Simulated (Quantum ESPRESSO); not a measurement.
# Zone-centre vibrations of BP

BP in the hexagonal space group P6₃mc; a = 3.157 Å and c = 5.239 Å. Zone-centre modes computed with LDA in Quantum ESPRESSO (a plane-wave cutoff of 544 eV and 9 × 9 × 4 k-points), at the computed lattice constants. Each line is drawn with a width of 10 cm⁻¹, chosen for the plot; the lines are those of transverse modes, and the longitudinal ones of polar modes lie higher.

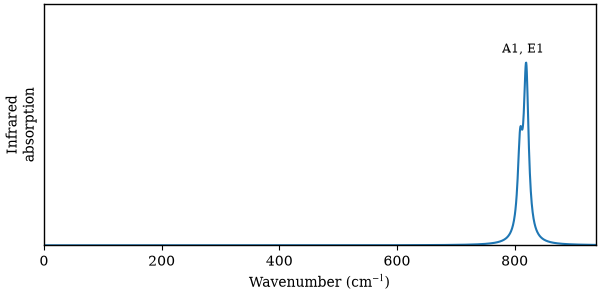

Of the 12 modes at the zone centre three are acoustic. The other 9 lie at six frequencies. In the infrared spectrum the E1 mode at 819.6 cm⁻¹ is the strongest.

| frequency (cm⁻¹) | modes | infrared (strongest = 100) |
| --- | --- | --- |
| 213.0 | 2 | 0 |
| 520.4 | 1 | 0 |
| 776.8 | 1 | 0 |
| 782.0 | 2 | 0 |
| 809.3 | 1 | 51 |
| 819.6 | 2 | 100 |

This is not the usual form of BP, which has the space group F4̄3m.

Wall times in the study that this comes from, which may hold more runs than are used here (LDA, BP, 4 atoms, k-mesh 9×9×4, cutoff 40 Ry), on shared hosts:

| program | run | hardware | wall time |
| --- | --- | --- | --- |
| Quantum ESPRESSO's pw.x | SCF | 4 MPI ranks of Arm Neoverse V2 | 3 s |
| Quantum ESPRESSO's ph.x | phonons by linear response | 4 MPI ranks of Arm Neoverse V2 | 55 s |
| Quantum ESPRESSO's dynmat.x | zone-centre modes, IR and Raman | 1 thread of Arm Neoverse V2 | 0.48 s |

Each time is that of one step. Some steps read the files of earlier runs, which need not all be listed here.

[This study's Quantum ESPRESSO runs used version 7.5.]
